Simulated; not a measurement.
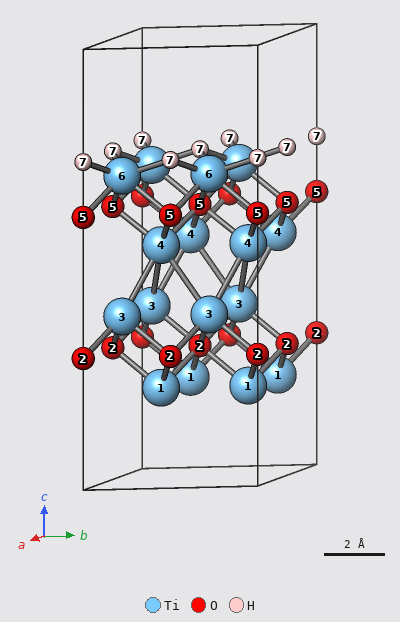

*The structure as given in the input (ball-and-stick view of the 2 × 2 repeat of the cell, with the vacuum cut short, seen slightly off an axis; atoms are numbered from 1 in the order of the input). An atom can appear more than once, as a periodic image.*

**Ti₄HO₂: geometry relaxation (part 1 of 2)**

The run: geometry relaxation of Ti₄HO₂ (slab, 7 atoms in the cell). Method and program: DFT PBE, scalar-relativistic, plane waves, PAW, no spin polarisation.

The structure derives from an entry of the Crystallography Open Database. The input holds or restrains some coordinates. Forces given for the steps count only the free coordinates. Figures and captions count atoms from 1; the log counts them from 0 in places.

Output
```
Engine: dft, x86_64-unknown-linux-gnu
Pseudopotentials: kind: paw
Pseudopotential: Ti, paw, valence charge 12, recommended cutoff 420 eV (normal), Ti.paw
Pseudopotential: O, paw, valence charge 6, recommended cutoff 420 eV (normal), O.paw
Pseudopotential: H, paw, valence charge 1, recommended cutoff 420 eV (normal), H.paw
Functional definition: PBE
  parameter kappa = 0.804
  parameter beta = 0.06672455060314922
  exchange = pbe_x(kappa = kappa, mu = beta*pi^2/3)
  correlation = pbe_c(beta = beta)
Crystal: 7 atoms, lattice volume = 175.447 Å³
Basis set: ecut = 420 eV, 3341 PW (Γ), exchange–correlation on 40×40×320 points (8 copies of the dense FFT grid, shifted against one another)
Bands: 38, of which v1, the nominal top of the filled ones, is band 31 counted from 1 (30 counted from 0)
Symmetry: 6 space group operations
Space group: P3m1 (ITA 156), of the structure as read, at distance tolerance 5.6e-5 Å
k-points: 12 of 81 (time reversal used)
Non-local potential: Ti, projectors of the file, l = 0: 3, l = 1: 2, l = 2: 3, l = 3: 1
Non-local potential: O, projectors of the file, l = 0: 2, l = 1: 2, l = 2: 1
Non-local potential: H, projectors of the file, l = 0: 2, l = 1: 1
PAW form: soft (Blöchl's): semilocal exchange-correlation on the pseudo side does not see the compensation charge
PAW one-centre angular grid: Ti, 590 points (default); XC on 64 Gauss nodes
PAW one-centre angular grid: O, 110 points (default); XC on 64 Gauss nodes
PAW one-centre angular grid: H, 110 points (default); XC on 64 Gauss nodes
Initial density: superposition of atomic densities (neutral atoms: chi_scale 0, normalization atom), corrected by the library's trained network
Initial wavefunctions: pseudopotential atomic-orbital guess
Functional: x = pbe(κ = 0.804, μ = 0.2195149727645171), c = pbe(β = 0.06672455060314922)
SCF iter   1: F=—  HF=-11153.215798 eV  |F-HF|=—  |Δ(HF+E_count)|=         —  Δρ=1.83e-2  dr2=9.34e0  ethr=1.77e-3  p=0.013 e·Å  D=1.36e-2 V/Å  ΔV_dip=-0.31 eV  dr2_dipole=4.48e0  V_vac-E_F(+/−)=4.59/4.91 eV  ⟨swp⟩=6.5  Hψ=1947  notcnv=0
efield: sawtooth ramp at fractional position 0.8291 (placed from the atoms, in the widest stretch of the axis that holds none; the zero of the levels goes with the place), width 0.0400; the density the first Hamiltonian is built on has a dipole p = 0.013 e·Å; the dipole correction subtracts the counter field D = 1.36e-2 V/Å, which shifts the + side's vacuum level by -0.31 eV against the − side's; the planar-averaged density in the ramp window peaks in size at 9.6e-5 e/Å³
preconditioner: auto → LDOS  [metal: Δε(μ)=0.033 eV  Ē_g=7.837 eV  σ=0.100 eV  W_gap=0.18  n_scr=16 (ndim 8)  ℏωp=15.1 eV  f_vac=0.512  D(μ)=6.86/eV (n_scr^D=60)  β→1.0]
SCF iter   2: F=—  HF=-11153.038537 eV  |F-HF|=—  |Δ(HF+E_count)|=   1.77e-1  Δρ=5.92e-3  dr2=6.41e-2  ethr=1.77e-3  p=0.046 e·Å  D=4.70e-2 V/Å  ΔV_dip=-1.07 eV  dr2_dipole=1.22e-2  V_vac-E_F(+/−)=3.66/4.73 eV  ⟨swp⟩=2.5  Hψ=627  notcnv=0  defer=23
SCF iter   3: F=—  HF=-11153.034263 eV  |F-HF|=—  |Δ(HF+E_count)|=   4.27e-3  Δρ=3.54e-3  dr2=1.11e-1  ethr=1.05e-4  p=0.038 e·Å  D=3.88e-2 V/Å  ΔV_dip=-0.89 eV  dr2_dipole=5.24e-2  V_vac-E_F(+/−)=3.82/4.71 eV  ⟨swp⟩=2.3  Hψ=881  notcnv=0  defer=23
SCF iter   4: F=—  HF=-11153.030971 eV  |F-HF|=—  |Δ(HF+E_count)|=   3.29e-3  Δρ=9.15e-4  dr2=4.75e-3  ethr=1.05e-4  p=0.040 e·Å  D=4.07e-2 V/Å  ΔV_dip=-0.93 eV  dr2_dipole=2.62e-3  V_vac-E_F(+/−)=3.78/4.72 eV  ⟨swp⟩=2.0  Hψ=571  notcnv=0  defer=23
SCF iter   5: F=—  HF=-11153.030797 eV  |F-HF|=—  |Δ(HF+E_count)|=   1.73e-4  Δρ=3.54e-4  dr2=4.74e-4  ethr=7.79e-6  p=0.038 e·Å  D=3.91e-2 V/Å  ΔV_dip=-0.89 eV  dr2_dipole=1.01e-4  V_vac-E_F(+/−)=3.83/4.72 eV  ⟨swp⟩=2.1  Hψ=602  notcnv=0  defer=23
SCF iter   6: F=—  HF=-11153.030790 eV  |F-HF|=—  |Δ(HF+E_count)|=   7.59e-6  Δρ=2.09e-4  dr2=1.99e-4  ethr=7.77e-7  p=0.037 e·Å  D=3.82e-2 V/Å  ΔV_dip=-0.87 eV  dr2_dipole=4.71e-6  V_vac-E_F(+/−)=3.85/4.73 eV  ⟨swp⟩=3.2  Hψ=703  notcnv=0  defer=23
SCF iter   7: F=-11153.030787 eV  HF=-11153.030788 eV  |F-HF|=7.79e-7  |Δ(HF+E_count)|=   2.07e-6  Δρ=7.22e-5  dr2=1.00e-5  ethr=2.56e-8  p=0.037 e·Å  D=3.80e-2 V/Å  ΔV_dip=-0.87 eV  dr2_dipole=2.97e-7  V_vac-E_F(+/−)=3.86/4.73 eV  ⟨swp⟩=22.1  Hψ=4775  notcnv=0
SCF 1 converged in 7 iterations: F = -11153.030787 eV  dr2 = 1.00e-5
  greatest PAW one-centre occupation: 0.999 electrons in one spin orbital (limit 2), on the Ti atom at site 2 (counted from 0), in its partial waves of l = 0
relax step   1: F+E_penalty+E_count = -11153.03078701 eV  Δ(F+E_penalty+E_count) = +0.000e0 eV  max|allowed force component| = 2.462e0 eV/Å  Δτ_max = 0.0000 Å  (7 SCF iters, dr2 threshold 1.56e-5 eV, accepted)
Initial density: handed on by an earlier stage of this run
Initial wavefunctions: those handed on with the density
iter 1 solved again at ethr=9.32e-4 eV; its pass at ethr=3.10e-3 eV (dr2=5.69e-1 eV) is discarded
SCF iter   1: F=—  HF=-11153.423126 eV  |F-HF|=—  |Δ(HF+E_count)|=         —  Δρ=7.83e-3  dr2=4.97e-1  ethr=9.32e-4  p=0.037 e·Å  D=3.80e-2 V/Å  ΔV_dip=-0.87 eV  dr2_dipole=1.98e-1  V_vac-E_F(+/−)=3.84/4.70 eV  ⟨swp⟩=1.2  Hψ=1419  notcnv=0  defer=16
efield: sawtooth ramp at fractional position 0.8291 (handed on by an earlier solve), width 0.0400; the density the first Hamiltonian is built on has a dipole p = 0.037 e·Å; the dipole correction subtracts the counter field D = 3.80e-2 V/Å, which shifts the + side's vacuum level by -0.87 eV against the − side's; the planar-averaged density in the ramp window peaks in size at 4.4e-6 e/Å³
preconditioner: auto → LDOS  [metal: Δε(μ)=0.040 eV  Ē_g=7.734 eV  σ=0.100 eV  W_gap=0.22  n_scr=16 (ndim 8)  ℏωp=15.1 eV  f_vac=0.508  D(μ)=7.25/eV (n_scr^D=72)  β→1.0]
SCF iter   2: F=—  HF=-11153.403437 eV  |F-HF|=—  |Δ(HF+E_count)|=   1.97e-2  Δρ=1.83e-3  dr2=5.25e-2  ethr=8.15e-4  p=0.032 e·Å  D=3.34e-2 V/Å  ΔV_dip=-0.76 eV  dr2_dipole=2.68e-2  V_vac-E_F(+/−)=3.96/4.73 eV  ⟨swp⟩=2.0  Hψ=547  notcnv=0  defer=16
SCF iter   3: F=—  HF=-11153.404237 eV  |F-HF|=—  |Δ(HF+E_count)|=   8.00e-4  Δρ=1.01e-3  dr2=3.22e-3  ethr=8.61e-5  p=0.033 e·Å  D=3.37e-2 V/Å  ΔV_dip=-0.77 eV  dr2_dipole=1.15e-3  V_vac-E_F(+/−)=3.96/4.73 eV  ⟨swp⟩=2.0  Hψ=526  notcnv=0  defer=16
SCF iter   4: F=—  HF=-11153.403680 eV  |F-HF|=—  |Δ(HF+E_count)|=   5.58e-4  Δρ=2.14e-4  dr2=2.85e-4  ethr=5.28e-6  p=0.032 e·Å  D=3.27e-2 V/Å  ΔV_dip=-0.75 eV  dr2_dipole=4.76e-5  V_vac-E_F(+/−)=3.98/4.73 eV  ⟨swp⟩=2.0  Hψ=755  notcnv=0  defer=16
SCF iter   5: F=-11153.403645 eV  HF=-11153.403658 eV  |F-HF|=1.38e-5  |Δ(HF+E_count)|=   2.12e-5  Δρ=6.79e-5  dr2=2.02e-5  ethr=1.64e-7  p=0.031 e·Å  D=3.23e-2 V/Å  ΔV_dip=-0.74 eV  dr2_dipole=3.01e-7  V_vac-E_F(+/−)=3.99/4.73 eV  ⟨swp⟩=21.1  Hψ=5017  notcnv=0
SCF 2 converged in 5 iterations: F = -11153.403645 eV  dr2 = 2.02e-5
relax step   2: F+E_penalty+E_count = -11153.40364459 eV  Δ(F+E_penalty+E_count) = -3.729e-1 eV  max|allowed force component| = 1.370e0 eV/Å  Δτ_max = 0.1950 Å  (5 SCF iters, dr2 threshold 1.00e-4 eV, accepted)
iter 1 solved again at ethr=9.44e-4 eV; its pass at ethr=3.10e-3 eV (dr2=5.76e-1 eV) is discarded
SCF iter   1: F=—  HF=-11153.589502 eV  |F-HF|=—  |Δ(HF+E_count)|=         —  Δρ=7.40e-3  dr2=5.15e-1  ethr=9.44e-4  p=0.031 e·Å  D=3.23e-2 V/Å  ΔV_dip=-0.74 eV  dr2_dipole=1.98e-1  V_vac-E_F(+/−)=3.96/4.70 eV  ⟨swp⟩=1.2  Hψ=1396  notcnv=0  defer=16
efield: sawtooth ramp at fractional position 0.8291 (handed on by an earlier solve), width 0.0400; the density the first Hamiltonian is built on has a dipole p = 0.031 e·Å; the dipole correction subtracts the counter field D = 3.23e-2 V/Å, which shifts the + side's vacuum level by -0.74 eV against the − side's; the planar-averaged density in the ramp window peaks in size at 5.1e-6 e/Å³
preconditioner: auto → LDOS  [metal: Δε(μ)=0.006 eV  Ē_g=7.737 eV  σ=0.100 eV  W_gap=0.03  n_scr=16 (ndim 8)  ℏωp=15.1 eV  f_vac=0.504  D(μ)=7.08/eV (n_scr^D=72)  β→1.0]
SCF iter   2: F=—  HF=-11153.568523 eV  |F-HF|=—  |Δ(HF+E_count)|=   2.10e-2  Δρ=1.81e-3  dr2=4.63e-2  ethr=8.45e-4  p=0.021 e·Å  D=2.17e-2 V/Å  ΔV_dip=-0.49 eV  dr2_dipole=2.35e-2  V_vac-E_F(+/−)=4.23/4.72 eV  ⟨swp⟩=2.0  Hψ=518  notcnv=0  defer=16
SCF iter   3: F=—  HF=-11153.569327 eV  |F-HF|=—  |Δ(HF+E_count)|=   8.04e-4  Δρ=9.75e-4  dr2=5.23e-3  ethr=7.60e-5  p=0.022 e·Å  D=2.23e-2 V/Å  ΔV_dip=-0.51 eV  dr2_dipole=2.70e-3  V_vac-E_F(+/−)=4.21/4.72 eV  ⟨swp⟩=2.0  Hψ=528  notcnv=0  defer=16
SCF iter   4: F=—  HF=-11153.568862 eV  |F-HF|=—  |Δ(HF+E_count)|=   4.66e-4  Δρ=1.44e-4  dr2=8.25e-5  ethr=8.57e-6  p=0.021 e·Å  D=2.15e-2 V/Å  ΔV_dip=-0.49 eV  dr2_dipole=2.90e-5  V_vac-E_F(+/−)=4.23/4.72 eV  ⟨swp⟩=2.0  Hψ=553  notcnv=0  defer=16
SCF iter   5: F=-11153.568820 eV  HF=-11153.568850 eV  |F-HF|=3.01e-5  |Δ(HF+E_count)|=   1.14e-5  Δρ=7.81e-5  dr2=2.74e-5  ethr=1.35e-7  p=0.021 e·Å  D=2.11e-2 V/Å  ΔV_dip=-0.48 eV  dr2_dipole=8.76e-6  V_vac-E_F(+/−)=4.24/4.72 eV  ⟨swp⟩=23.2  Hψ=5567  notcnv=0
SCF 3 converged in 5 iterations: F = -11153.568820 eV  dr2 = 2.74e-5
relax step   3: F+E_penalty+E_count = -11153.56882015 eV  Δ(F+E_penalty+E_count) = -1.652e-1 eV  max|allowed force component| = 3.458e-1 eV/Å  Δτ_max = 0.1950 Å  (5 SCF iters, dr2 threshold 1.00e-4 eV, accepted)
SCF iter   1: F=—  HF=-11153.584262 eV  |F-HF|=—  |Δ(HF+E_count)|=         —  Δρ=2.86e-3  dr2=8.10e-2  ethr=1.42e-3  p=0.021 e·Å  D=2.11e-2 V/Å  ΔV_dip=-0.48 eV  dr2_dipole=3.08e-2  V_vac-E_F(+/−)=4.23/4.71 eV  ⟨swp⟩=2.0  Hψ=763  notcnv=0  defer=3
efield: sawtooth ramp at fractional position 0.8291 (handed on by an earlier solve), width 0.0400; the density the first Hamiltonian is built on has a dipole p = 0.021 e·Å; the dipole correction subtracts the counter field D = 2.11e-2 V/Å, which shifts the + side's vacuum level by -0.48 eV against the − side's; the planar-averaged density in the ramp window peaks in size at 4.7e-6 e/Å³
preconditioner: auto → LDOS  [metal: Δε(μ)=0.016 eV  Ē_g=7.714 eV  σ=0.100 eV  W_gap=0.09  n_scr=16 (ndim 8)  ℏωp=15.1 eV  f_vac=0.502  D(μ)=7.24/eV (n_scr^D=72)  β→1.0]
SCF iter   2: F=—  HF=-11153.580792 eV  |F-HF|=—  |Δ(HF+E_count)|=   3.47e-3  Δρ=7.12e-4  dr2=5.23e-3  ethr=1.33e-4  p=0.016 e·Å  D=1.65e-2 V/Å  ΔV_dip=-0.38 eV  dr2_dipole=2.35e-3  V_vac-E_F(+/−)=4.34/4.72 eV  ⟨swp⟩=2.0  Hψ=576  notcnv=0  defer=5
SCF iter   3: F=—  HF=-11153.580864 eV  |F-HF|=—  |Δ(HF+E_count)|=   7.16e-5  Δρ=3.82e-4  dr2=5.95e-4  ethr=8.58e-6  p=0.016 e·Å  D=1.62e-2 V/Å  ΔV_dip=-0.37 eV  dr2_dipole=2.93e-4  V_vac-E_F(+/−)=4.35/4.72 eV  ⟨swp⟩=2.0  Hψ=567  notcnv=0  defer=5
SCF iter   4: F=—  HF=-11153.580805 eV  |F-HF|=—  |Δ(HF+E_count)|=   5.92e-5  Δρ=5.47e-5  dr2=1.24e-5  ethr=9.76e-7  p=0.015 e·Å  D=1.58e-2 V/Å  ΔV_dip=-0.36 eV  dr2_dipole=1.21e-7  V_vac-E_F(+/−)=4.36/4.72 eV  ⟨swp⟩=2.0  Hψ=560  notcnv=0  defer=5
SCF iter   5: F=-11153.580803 eV  HF=-11153.580804 eV  |F-HF|=1.62e-6  |Δ(HF+E_count)|=   2.40e-7  Δρ=3.30e-5  dr2=2.58e-6  ethr=1.25e-8  p=0.015 e·Å  D=1.56e-2 V/Å  ΔV_dip=-0.35 eV  dr2_dipole=2.44e-7  V_vac-E_F(+/−)=4.36/4.72 eV  ⟨swp⟩=20.8  Hψ=5053  notcnv=0
SCF 4 converged in 5 iterations: F = -11153.580803 eV  dr2 = 2.58e-6
relax step   4: F+E_penalty+E_count = -11153.58080274 eV  Δ(F+E_penalty+E_count) = -1.198e-2 eV  max|allowed force component| = 3.982e-2 eV/Å  Δτ_max = 0.0800 Å  (5 SCF iters, dr2 threshold 7.62e-6 eV, accepted)
SCF iter   1: F=—  HF=-11153.581021 eV  |F-HF|=—  |Δ(HF+E_count)|=         —  Δρ=2.98e-4  dr2=9.03e-4  ethr=1.63e-5  p=0.015 e·Å  D=1.56e-2 V/Å  ΔV_dip=-0.35 eV  dr2_dipole=3.70e-4  V_vac-E_F(+/−)=4.36/4.72 eV  ⟨swp⟩=1.5  Hψ=660  notcnv=0
efield: sawtooth ramp at fractional position 0.8291 (handed on by an earlier solve), width 0.0400; the density the first Hamiltonian is built on has a dipole p = 0.015 e·Å; the dipole correction subtracts the counter field D = 1.56e-2 V/Å, which shifts the + side's vacuum level by -0.35 eV against the − side's; the planar-averaged density in the ramp window peaks in size at 3.8e-6 e/Å³
preconditioner: auto → LDOS  [metal: Δε(μ)=0.028 eV  Ē_g=7.758 eV  σ=0.100 eV  W_gap=0.15  n_scr=16 (ndim 8)  ℏωp=15.1 eV  f_vac=0.502  D(μ)=7.33/eV (n_scr^D=72)  β→1.0]
SCF iter   2: F=—  HF=-11153.580982 eV  |F-HF|=—  |Δ(HF+E_count)|=   3.85e-5  Δρ=5.94e-5  dr2=2.94e-5  ethr=1.48e-6  p=0.015 e·Å  D=1.59e-2 V/Å  ΔV_dip=-0.36 eV  dr2_dipole=1.23e-5  V_vac-E_F(+/−)=4.36/4.72 eV  ⟨swp⟩=2.0  Hψ=580  notcnv=0
SCF iter   3: F=—  HF=-11153.580982 eV  |F-HF|=—  |Δ(HF+E_count)|=   4.80e-7  Δρ=2.99e-5  dr2=1.60e-6  ethr=4.82e-8  p=0.015 e·Å  D=1.59e-2 V/Å  ΔV_dip=-0.36 eV  dr2_dipole=4.57e-9  V_vac-E_F(+/−)=4.35/4.72 eV  ⟨swp⟩=2.2  Hψ=590  notcnv=0
SCF iter   4: F=—  HF=-11153.580981 eV  |F-HF|=—  |Δ(HF+E_count)|=   3.42e-7  Δρ=1.21e-5  dr2=5.85e-7  ethr=1.64e-10  p=0.015 e·Å  D=1.60e-2 V/Å  ΔV_dip=-0.36 eV  dr2_dipole=8.25e-8  V_vac-E_F(+/−)=4.35/4.72 eV  ⟨swp⟩=16.8  Hψ=4540  notcnv=0
SCF iter   5: F=—  HF=-11153.580981 eV  |F-HF|=—  |Δ(HF+E_count)|=   9.27e-9  Δρ=4.55e-6  dr2=1.14e-7  ethr=9.58e-10  p=0.015 e·Å  D=1.60e-2 V/Å  ΔV_dip=-0.36 eV  dr2_dipole=2.74e-8  V_vac-E_F(+/−)=4.35/4.72 eV  ⟨swp⟩=2.2  Hψ=602  notcnv=0
SCF iter   6: F=-11153.580981 eV  HF=-11153.580981 eV  |F-HF|=1.42e-10  |Δ(HF+E_count)|=   1.21e-8  Δρ=9.07e-7  dr2=3.57e-9  ethr=1.64e-10  p=0.016 e·Å  D=1.60e-2 V/Å  ΔV_dip=-0.37 eV  dr2_dipole=7.09e-11  V_vac-E_F(+/−)=4.35/4.72 eV  ⟨swp⟩=11.2  Hψ=3137  notcnv=0
SCF 5 converged in 6 iterations: F = -11153.580981 eV  dr2 = 3.57e-9
relax step   5: F+E_penalty+E_count = -11153.58098140 eV  Δ(F+E_penalty+E_count) = -1.787e-4 eV  max|allowed force component| = 7.446e-4 eV/Å  Δτ_max = 0.0089 Å  (6 SCF iters, accepted)
```

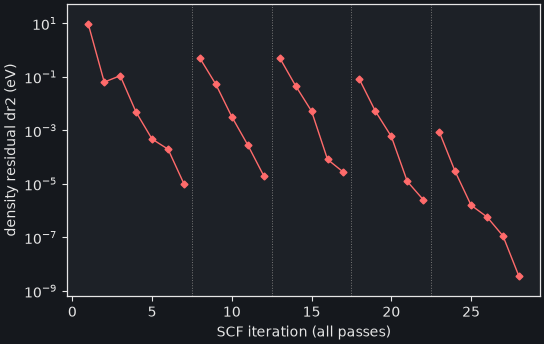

*Convergence of the self-consistent field: density residual dr2 against the SCF iteration. The dotted lines part the SCF passes of the relaxation: geometry steps, rejected trials and re-solves on a re-selected basis.*

The 5 passes take 5 to 7 iterations each, 28 in all.

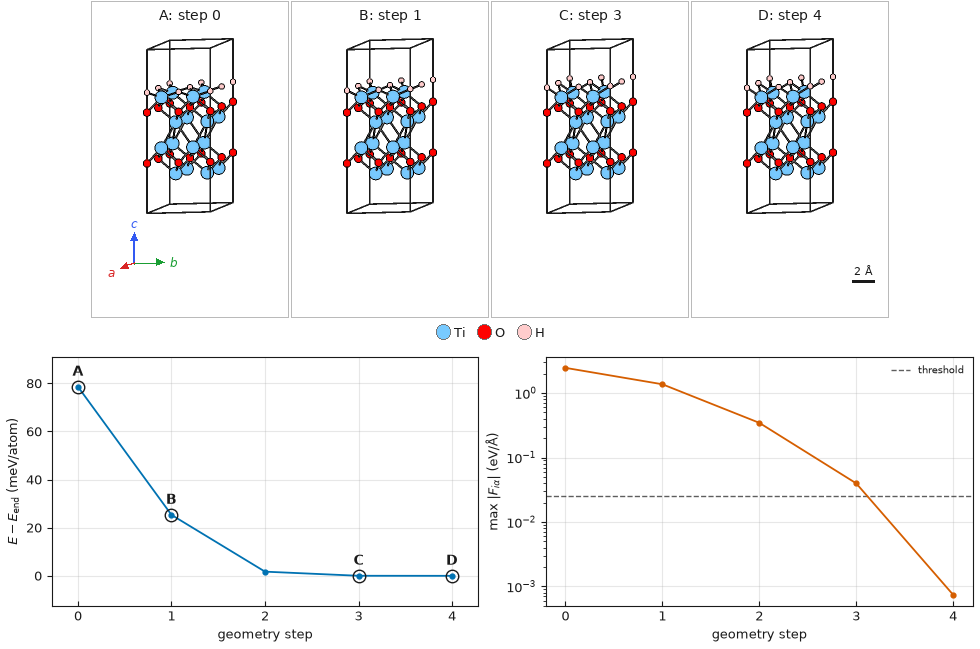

*Frames of the restrained relaxation (ball-and-stick view of the 2 × 2 repeat of the cell, with the vacuum cut short, seen slightly off an axis) above the curves, on which the letters mark them (the first geometry is step 0 here and step 1 in the log).*

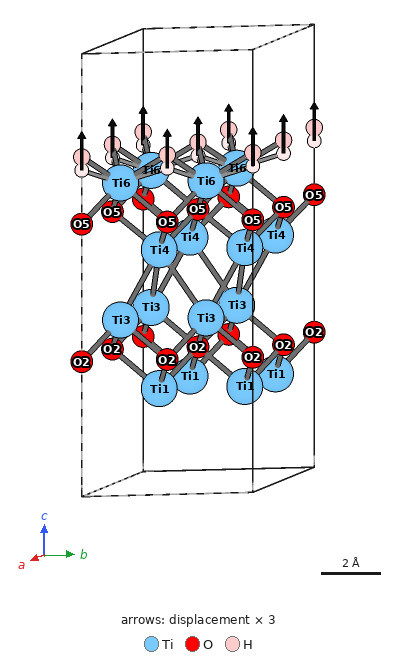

*Start (faint) and end (solid) with the displacements as black arrows, magnified 3 times (ball-and-stick view of the 2 × 2 repeat of the cell, with the vacuum cut short, seen slightly off an axis).*

After 4 geometry steps the energy has fallen by 78.6 meV per atom. Largest force component: 2.5 eV/Å at the start, 0.00075 eV/Å at the end. H7 moves most: 0.46 Å. O and Ti stay in place. The cell doesn't change. Distances before and after: Ti6–H7 1.825 → 2.026 Å. Among the angles that change: Ti6–H7–Ti6 109.4° → 94.6°, H7–Ti6–H7 109.4° → 94.6°, O5–Ti6–H7 55.9° → 68.2°. (Atoms are counted from 1 in the order of the input.)

The PBE relaxation behind this (7 atoms in its input) needed 7.1 s of wall time on 2 threads of AMD EPYC 9R45 (Zen 5), with a peak memory of 0.5 GiB. Command: `dft run input.yaml --threads 2 --pin off --max-ram 6144MiB --backend cpu --events-out ev --progress --plain --runs-dir out`. The host was shared, so the time is rough. The program was a development build.
